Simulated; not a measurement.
# How the atoms of SnBr₂ vibrate

SnBr₂ in the trigonal space group P3̄m1. The arrows show how the atoms move in two of the vibrations at the zone centre; half a period later all arrows turn round. Modes computed with PBEsol by linear response (a plane-wave cutoff of 420 eV and 9 × 9 × 4 k-points), at the computed lattice constants.

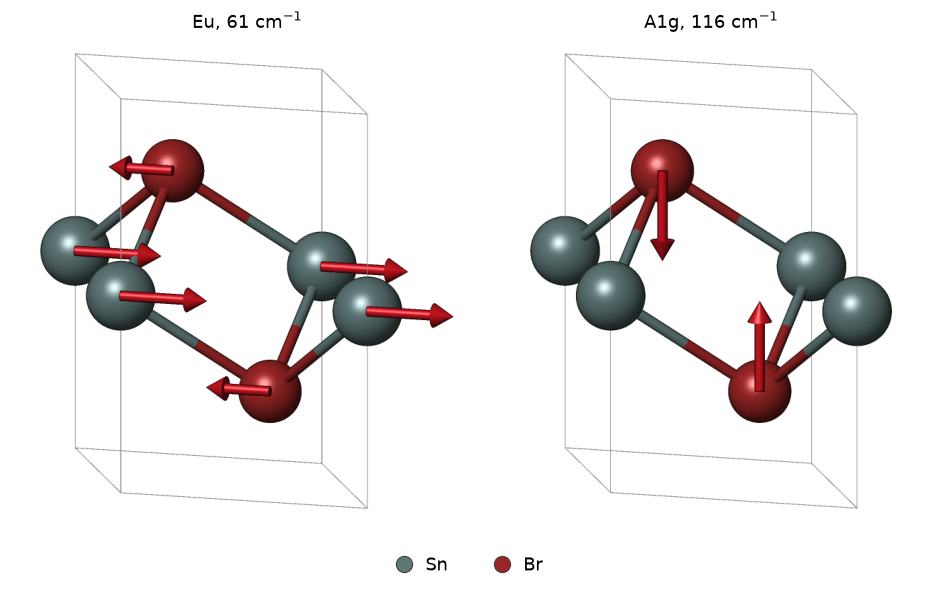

The Eu mode at 61 cm⁻¹ is twofold, so the motion can also point elsewhere; in it Sn has 57 % of the kinetic energy. It absorbs infrared light. The A1g mode at 116 cm⁻¹: the Sn atom stays at rest and the Br atoms move. It absorbs no infrared light. For polar vibrations these are the transverse frequencies; the longitudinal partner, which the crystal's own electric field lifts, lies higher.

The structure is taken as given: this run doesn't tell whether it is the form that the compound takes at room conditions. Its layers are held together partly by dispersion forces, which PBEsol leaves out, so spacings and soft modes between them are uncertain.

Measured cost: 1.7 min on 2 threads of Arm Neoverse V2, shared host (DFPT phonons, PBEsol, SnBr2, 3 atoms, k-mesh 9×9×4, cutoff 420 eV).
